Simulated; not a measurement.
# CH₄S (triplet): one geometry, many settings at distance C1–H5 along a hydrogen transfer = 1.192 Å

Aim: run CH₄S (triplet) at one geometry under a spread of methods and options, and see what each costs and gives.

Computed with an electronic-structure code, Gaussian basis. Level: the settings change from run to run.

5 further runs of the same task are left out: 1 for a mislabelled method, 2 that didn't finish, 2 set aside as unsound or not needed.

## (1) The geometry

The geometry derives from fragments relaxed apart (PBE0/def2-TZVP) and kept rigid, so it is no stationary point. A hydrogen atom is moved between rigid fragments.

6 atoms, charge 0, spin multiplicity 3.

Atoms are counted from 1 here; the program's logs count them from 0.

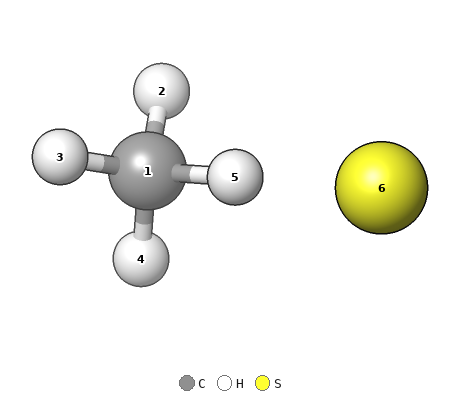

The structure; carbon grey, hydrogen white, sulfur yellow; atoms are numbered from 1 in the order of the file.

## (2) BCCD on UHF/6-31G

in.yaml

```yaml
crystal:
  periodic: [false, false, false]
  atoms:
    - {symbol: C, position_ang: [-2.125039, 0.000000, 0.000000]}
    - {symbol: H, position_ang: [-2.488245, 1.027301, 0.000000]}
    - {symbol: H, position_ang: [-2.488245, -0.513650, 0.889668]}
    - {symbol: H, position_ang: [-2.488245, -0.513650, -0.889669]}
    - {symbol: H, position_ang: [-0.933039, 0.000000, 0.000000]}
    - {symbol: S, position_ang: [1.059961, 0.000000, 0.000000]}
basis:
  gaussian: {orbitals: 6-31G}
magnetization: {spin_polarized: true, initial_magnetization: 2}
correlation: {method: bccd, electrons: outside_noble_gas}
accuracy: high
output: {forces: true}
```

The run is started by

```bash
> dft run in.yaml --threads 1 --pin off --events-out ev --progress --plain --max-ram 2393MiB
```

Output, cut to the lines that bear on the results:

```text
Functional definition: HF
  name "HF"
  cite "Fock, Z. Phys. 61, 126 (1930) doi:10.1007/BF01340294"
  parent pbe
[...]
684 factors; integrals over basis functions are off by at most 3.9e-9 eV
[...]
mean field -11908.48175430 eV, -437.6286326117 hartree, gradient 1.2e-8 eV, S^2 2.006724; 10 other end points of the search recorded, 0 dependent functions left out
determinant -11908.48175430 eV, -437.6286326117 hartree, with singles and doubles -11912.49056877 eV, -437.7759538261 hartree
determinant -11908.15997872 eV, -437.6168075771 hartree, with singles and doubles -11912.09827614 eV, -437.7615373381 hartree
determinant -11908.48175430 eV, -437.6286326117 hartree, with singles and doubles -11912.49035396 eV, -437.7759459321 hartree
determinant -11908.15997872 eV, -437.6168075771 hartree, with singles and doubles -11912.09824493 eV, -437.7615361911 hartree
6 core orbitals not correlated: weight in the atoms' cores, before any rotation towards them, 1.000 or more for the frozen orbitals, at most 0.000 for the correlated occupied ones
reference -11908.48175430 eV, -437.6286326117 hartree; 8, 6 occupied and 16, 18 virtual orbitals, 684 factors
second order -3.31038355 eV of doubles, -0.00000000 eV of singles
cycle   1  -4.00514400 eV  change    3.5e-3 eV  update   2.2e-3
[...]
cycle  17  -4.00430911 eV  change   5.8e-10 eV  update  5.3e-10
[...]
Total energy: -11912.48606341 eV, -437.7757882572 hartree
Atom 0 at    -2.125039     0.000000     0.000000 Å, force     1.848315    -0.020461     0.000000 eV/Å
Atom 1 at    -2.488245     1.027301     0.000000 Å, force     0.025489     0.389771    -0.000000 eV/Å
Atom 2 at    -2.488245    -0.513650     0.889668 Å, force     0.028937    -0.184929     0.337371 eV/Å
Atom 3 at    -2.488245    -0.513650    -0.889669 Å, force     0.028937    -0.184929    -0.337371 eV/Å
Atom 4 at    -0.933039     0.000000     0.000000 Å, force    -2.954423    -0.000976     0.000000 eV/Å
Atom 5 at     1.059961     0.000000     0.000000 Å, force     1.022744     0.001524     0.000000 eV/Å
Dipole moment:    -0.131770    -0.000007     0.000000 e Å
```

Wall time 5.5 s (1 thread of Arm Neoverse V2, shared host).

From the report: ⟨S²⟩ of the determinant 2.007 (pure triplet: 2.00); correlation -4.0043 eV; largest double amplitude 0.05.

## (3) MP2 on UHF/cc-pVDZ

in.yaml, as its differences from that of step 2:

```diff
@@ -10,6 +10,4 @@
 basis:
-  gaussian: {orbitals: 6-31G}
+  gaussian: {orbitals: cc-pVDZ}
 magnetization: {spin_polarized: true, initial_magnetization: 2}
-correlation: {method: bccd, electrons: outside_noble_gas}
-accuracy: high
-output: {forces: true}
+correlation: {method: mp2, electrons: outside_noble_gas}
```

Same command.

Output, cut to the lines that bear on the results:

```text
Functional definition: HF
  name "HF"
  cite "Fock, Z. Phys. 61, 126 (1930) doi:10.1007/BF01340294"
  parent pbe
[...]
494 factors; integrals over basis functions are off by at most 1.5e-3 eV
[...]
mean field -11909.71757373 eV, -437.6740481381 hartree, gradient 5.8e-6 eV, S^2 2.011815; 8 other end points of the search recorded, 0 dependent functions left out
6 core orbitals not correlated: weight in the atoms' cores, before any rotation towards them, 1.000 or more for the frozen orbitals, at most 0.000 for the correlated occupied ones
reference -11909.71757373 eV, -437.6740481381 hartree; 8, 6 occupied and 38, 40 virtual orbitals, 494 factors
second order -6.86361063 eV of doubles, -0.00000000 eV of singles
Total energy: -11916.58118436 eV, -437.9262811764 hartree
```

Wall time 1.4 s (1 thread of Arm Neoverse V2, shared host).

From the report: ⟨S²⟩ of the determinant 2.012 (pure triplet: 2.00).

## (4) CCSD on ROHF/6-31G*

in.yaml, as its differences from that of step 3:

```diff
@@ -10,4 +10,5 @@
 basis:
-  gaussian: {orbitals: cc-pVDZ}
-magnetization: {spin_polarized: true, initial_magnetization: 2}
-correlation: {method: mp2, electrons: outside_noble_gas}
+  gaussian: {orbitals: "6-31G*"}
+magnetization: {spin_polarized: false, initial_magnetization: 2}
+correlation: {method: ccsd, electrons: valence}
+scf: {lower_state_search: full}
```

The command is unchanged.

Output, cut to the lines that bear on the results:

```text
Functional definition: HF
  name "HF"
  cite "Fock, Z. Phys. 61, 126 (1930) doi:10.1007/BF01340294"
  parent pbe
[...]
436 factors; integrals over basis functions are off by at most 8.0e-4 eV
[...]
mean field -11908.89647915 eV, -437.6438734689 hartree, gradient 1.1e-6 eV, S^2 2.000000; 15 other end points of the search recorded, 0 dependent functions left out
[...]
determinant -11908.89647915 eV, -437.6438734689 hartree, with singles and doubles -11916.06934632 eV, -437.9074714755 hartree
determinant -11908.57667763 eV, -437.6321209797 hartree, with singles and doubles -11915.72880725 eV, -437.8949568952 hartree
determinant -11908.89647915 eV, -437.6438734689 hartree, with singles and doubles -11916.06920676 eV, -437.9074663465 hartree
determinant -11908.57667763 eV, -437.6321209797 hartree, with singles and doubles -11915.72882388 eV, -437.8949575064 hartree
6 core orbitals not correlated: weight in the atoms' cores, before any rotation towards them, 1.000 or more for the frozen orbitals, at most 0.000 for the correlated occupied ones
reference -11908.89647915 eV, -437.6438734689 hartree; 8, 6 occupied and 28, 30 virtual orbitals, 436 factors
second order -6.07056468 eV of doubles, -0.07862506 eV of singles
cycle   1  -7.17273534 eV  change   -7.7e-6 eV  update   1.9e-6
Total energy: -11916.06921449 eV, -437.9074666308 hartree
```

Wall time 2.5 s (1 thread of Arm Neoverse V2, shared host).

From the report: correlation -7.1727 eV; T1 0.013; largest double amplitude 0.04.

## (5) CCSD(T) on UHF/6-31G

in.yaml, as its differences from that of step 4:

```diff
@@ -10,5 +10,6 @@
 basis:
-  gaussian: {orbitals: "6-31G*"}
-magnetization: {spin_polarized: false, initial_magnetization: 2}
-correlation: {method: ccsd, electrons: valence}
-scf: {lower_state_search: full}
+  gaussian: {orbitals: 6-31G}
+magnetization: {spin_polarized: true, initial_magnetization: 2}
+correlation: {method: ccsd_t, electrons: outside_noble_gas}
+accuracy: high
+output: {forces: true}
```

Same command.

Output, cut to the lines that bear on the results:

```text
Functional definition: HF
  name "HF"
  cite "Fock, Z. Phys. 61, 126 (1930) doi:10.1007/BF01340294"
  parent pbe
[...]
684 factors; integrals over basis functions are off by at most 3.9e-9 eV
[...]
mean field -11908.48175430 eV, -437.6286326117 hartree, gradient 1.2e-8 eV, S^2 2.006724; 10 other end points of the search recorded, 0 dependent functions left out
determinant -11908.48175430 eV, -437.6286326117 hartree, with singles and doubles -11912.49056877 eV, -437.7759538261 hartree
determinant -11908.15997872 eV, -437.6168075771 hartree, with singles and doubles -11912.09827614 eV, -437.7615373381 hartree
determinant -11908.48175430 eV, -437.6286326117 hartree, with singles and doubles -11912.49035396 eV, -437.7759459321 hartree
determinant -11908.15997872 eV, -437.6168075771 hartree, with singles and doubles -11912.09824493 eV, -437.7615361911 hartree
[...]
second order -3.31038355 eV of doubles, -0.00000000 eV of singles
cycle   1  -4.00860308 eV  change   -3.4e-6 eV  update   1.3e-6
[...]
cycle  13  -4.00860459 eV  change   4.1e-10 eV  update  2.6e-10
perturbative correction -0.05904567 eV, -0.0021698884 hartree
[...]
Total energy: -11912.54940456 eV, -437.7781160017 hartree
Atom 0 at    -2.125039     0.000000     0.000000 Å, force     1.834368    -0.020699     0.000000 eV/Å
Atom 1 at    -2.488245     1.027301     0.000000 Å, force     0.015410     0.422709    -0.000000 eV/Å
Atom 2 at    -2.488245    -0.513650     0.889668 Å, force     0.018783    -0.201304     0.365850 eV/Å
Atom 3 at    -2.488245    -0.513650    -0.889669 Å, force     0.018783    -0.201304    -0.365850 eV/Å
Atom 4 at    -0.933039     0.000000     0.000000 Å, force    -2.894971    -0.000968    -0.000000 eV/Å
Atom 5 at     1.059961     0.000000     0.000000 Å, force     1.007626     0.001566    -0.000000 eV/Å
Dipole moment:    -0.133681    -0.000003    -0.000000 e Å
```

Run time: 5 s. Hardware: 1 thread of Arm Neoverse V2, shared host.

From the report: ⟨S²⟩ of the determinant 2.007 (pure triplet: 2.00); correlation -4.0677 eV; T1 0.007; largest double amplitude 0.05.

## (6) BCCD(T) on UHF/STO-3G

in.yaml, as its differences from that of step 5:

```diff
@@ -10,6 +10,4 @@
 basis:
-  gaussian: {orbitals: 6-31G}
+  gaussian: {orbitals: STO-3G, point_charges: [{charge: -1.00, position_ang: [5.497, -0.741, -0.742]}]}
 magnetization: {spin_polarized: true, initial_magnetization: 2}
-correlation: {method: ccsd_t, electrons: outside_noble_gas}
-accuracy: high
-output: {forces: true}
+correlation: {method: bccd_t, electrons: outside_noble_gas}
```

The command is unchanged.

Output, cut to the lines that bear on the results:

```text
Functional definition: HF
  name "HF"
  cite "Fock, Z. Phys. 61, 126 (1930) doi:10.1007/BF01340294"
  parent pbe
[...]
209 factors; integrals over basis functions are off by at most 1.7e-5 eV
[...]
mean field -11778.21431664 eV, -432.8413925762 hartree, gradient 1.4e-6 eV, S^2 2.001658; 12 other end points of the search recorded, 0 dependent functions left out
determinant -11778.21431664 eV, -432.8413925762 hartree, with singles and doubles -11780.48402044 eV, -432.9248026522 hartree
determinant -11778.21159484 eV, -432.8412925519 hartree, with singles and doubles -11780.48267290 eV, -432.9247531313 hartree
determinant -11778.15886763 eV, -432.8393548626 hartree, with singles and doubles -11780.41162176 eV, -432.9221420497 hartree
determinant -11778.21431664 eV, -432.8413925762 hartree, with singles and doubles -11780.48414796 eV, -432.9248073386 hartree
determinant -11778.21159484 eV, -432.8412925519 hartree, with singles and doubles -11780.48264507 eV, -432.9247521085 hartree
determinant -11778.15886763 eV, -432.8393548626 hartree, with singles and doubles -11780.40534308 eV, -432.9219113126 hartree
6 core orbitals not correlated: weight in the atoms' cores, before any rotation towards them, 1.000 or more for the frozen orbitals, at most 0.000 for the correlated occupied ones
reference -11778.21431664 eV, -432.8413925762 hartree; 8, 6 occupied and 4, 6 virtual orbitals, 209 factors
second order -1.62345428 eV of doubles, -0.00000000 eV of singles
cycle   1  -2.26983484 eV  change   -3.5e-6 eV  update   3.0e-4
[...]
cycle   4  -2.26980460 eV  change   -6.6e-6 eV  update   1.3e-5
perturbative correction -0.00506334 eV, -0.0001860742 hartree
Total energy: -11780.48918458 eV, -432.9249924308 hartree
```

It took 0.63 s on 1 thread of Arm Neoverse V2, shared host.

From the report: ⟨S²⟩ of the determinant 2.002 (pure triplet: 2.00); correlation -2.2749 eV; largest double amplitude 0.08.

## (7) BCCD on UHF/cc-pVDZ

in.yaml, as its differences from that of step 6:

```diff
@@ -10,4 +10,5 @@
 basis:
-  gaussian: {orbitals: STO-3G, point_charges: [{charge: -1.00, position_ang: [5.497, -0.741, -0.742]}]}
+  gaussian: {orbitals: cc-pVDZ}
 magnetization: {spin_polarized: true, initial_magnetization: 2}
-correlation: {method: bccd_t, electrons: outside_noble_gas}
+correlation: {method: bccd, electrons: valence}
+scf: {lower_state_search: full}
```

Same command.

Output, cut to the lines that bear on the results:

```text
Functional definition: HF
  name "HF"
  cite "Fock, Z. Phys. 61, 126 (1930) doi:10.1007/BF01340294"
  parent pbe
[...]
494 factors; integrals over basis functions are off by at most 1.5e-3 eV
[...]
mean field -11909.71757373 eV, -437.6740481381 hartree, gradient 5.8e-6 eV, S^2 2.011815; 12 other end points of the search recorded, 0 dependent functions left out
determinant -11909.71757373 eV, -437.6740481381 hartree, with singles and doubles -11917.72207632 eV, -437.9682081827 hartree
determinant -11909.40284861 eV, -437.6624822031 hartree, with singles and doubles -11917.40806019 eV, -437.9566683026 hartree
determinant -11909.71757373 eV, -437.6740481381 hartree, with singles and doubles -11917.72198387 eV, -437.9682047853 hartree
determinant -11909.40284861 eV, -437.6624822031 hartree, with singles and doubles -11917.40805553 eV, -437.9566681313 hartree
6 core orbitals not correlated: weight in the atoms' cores, before any rotation towards them, 1.000 or more for the frozen orbitals, at most 0.000 for the correlated occupied ones
reference -11909.71757373 eV, -437.6740481381 hartree; 8, 6 occupied and 38, 40 virtual orbitals, 494 factors
second order -6.86361063 eV of doubles, -0.00000000 eV of singles
cycle   1  -7.99907088 eV  change    5.3e-3 eV  update   2.3e-3
[...]
cycle   6  -7.99837209 eV  change    4.4e-6 eV  update   7.3e-6
Total energy: -11917.71594582 eV, -437.9679828908 hartree
```

Run time: 4.4 s. Hardware: 1 thread of Arm Neoverse V2, shared host.

From the report: ⟨S²⟩ of the determinant 2.012 (pure triplet: 2.00); correlation -7.9984 eV; largest double amplitude 0.04.

## (8) CCSD/def2-mTZVP

in.yaml, as its differences from that of step 7:

```diff
@@ -10,5 +10,5 @@
 basis:
-  gaussian: {orbitals: cc-pVDZ}
-magnetization: {spin_polarized: true, initial_magnetization: 2}
-correlation: {method: bccd, electrons: valence}
-scf: {lower_state_search: full}
+  gaussian: {orbitals: def2-mTZVP}
+magnetization: {spin_polarized: false, initial_magnetization: 2}
+hamiltonian: {xc: {name: PBE0}}
+correlation: {method: ccsd, electrons: valence}
```

The command is unchanged.

Output, cut to the lines that bear on the results:

```text
Functional definition: PBE0
  name "PBE0"
  cite "Adamo & Barone, J. Chem. Phys. 110, 6158 (1999) doi:10.1063/1.478522"
  cite "Perdew, Burke & Ernzerhof, Phys. Rev. Lett. 77, 3865 (1996) doi:10.1103/PhysRevLett.77.3865"
  parent pbe
[...]
513 factors; integrals over basis functions are off by at most 1.1e-3 eV
[...]
mean field -11930.22639095 eV, -438.4277332693 hartree, gradient 4.4e-10 eV, S^2 2.000000; 5 other end points of the search recorded, 0 dependent functions left out
[...]
6 core orbitals not correlated: weight in the atoms' cores, before any rotation towards them, 1.000 or more for the frozen orbitals, at most 0.000 for the correlated occupied ones
reference -11909.50119099 eV, -437.6660962189 hartree; 8, 6 occupied and 39, 41 virtual orbitals, 513 factors
second order -6.67497357 eV of doubles, -0.25523885 eV of singles
cycle   1  -7.49939440 eV  change   -5.7e-1 eV  update   6.2e-2
[...]
cycle   9  -7.78522860 eV  change    2.5e-7 eV  update   1.3e-5
Total energy: -11917.28641959 eV, -437.9521980930 hartree
```

Wall time 52 s (1 thread of Arm Neoverse V2, shared host).

From the report: correlation -7.7852 eV; T1 0.016; largest double amplitude 0.04. The orbitals are Kohn-Sham ones, so correlation energy and T1 don't compare with those on Hartree-Fock orbitals.

## (9) The runs in one table

Where basis and cores are those of an earlier UCCSDT(Q)/cc-pVDZ run (-11917.9064 eV), and the state is the same kind, the miss against it is given.

```csv
level,correlated,functions,energy (eV),from UCCSDT(Q) (meV),time
BCCD on UHF/6-31G,outside noble gas,30,-11912.4861,,5.5 s
MP2 on UHF/cc-pVDZ,outside noble gas,52,-11916.5812,1325.2,1.4 s
CCSD on ROHF/6-31G*,valence,42,-11916.0692,,2.5 s
CCSD(T) on UHF/6-31G,outside noble gas,30,-11912.5494,,5 s
BCCD(T) on UHF/STO-3G (beside a point charge),outside noble gas,18,-11780.4892,,0.63 s
BCCD on UHF/cc-pVDZ,valence,52,-11917.7159,190.4,4.4 s
CCSD/def2-mTZVP (on PBE0 orbitals),valence,53,-11917.2864,,52 s
```

## (10) Results

```
quantity                                                  value
    runs                                                      7
quickest  BCCD(T) on UHF/STO-3G (beside a point charge), 0.63 s
 slowest               CCSD/def2-mTZVP (on PBE0 orbitals), 52 s
```

Total energies in different bases, with other cores or another treatment of relativity can't be set against each other. CCSD/def2-mTZVP (on PBE0 orbitals) took 83 times as long as BCCD(T) on UHF/STO-3G (beside a point charge); the jobs differ in more than the method. Among the correlated runs with a miss given, it spans +190 to +1325 meV.
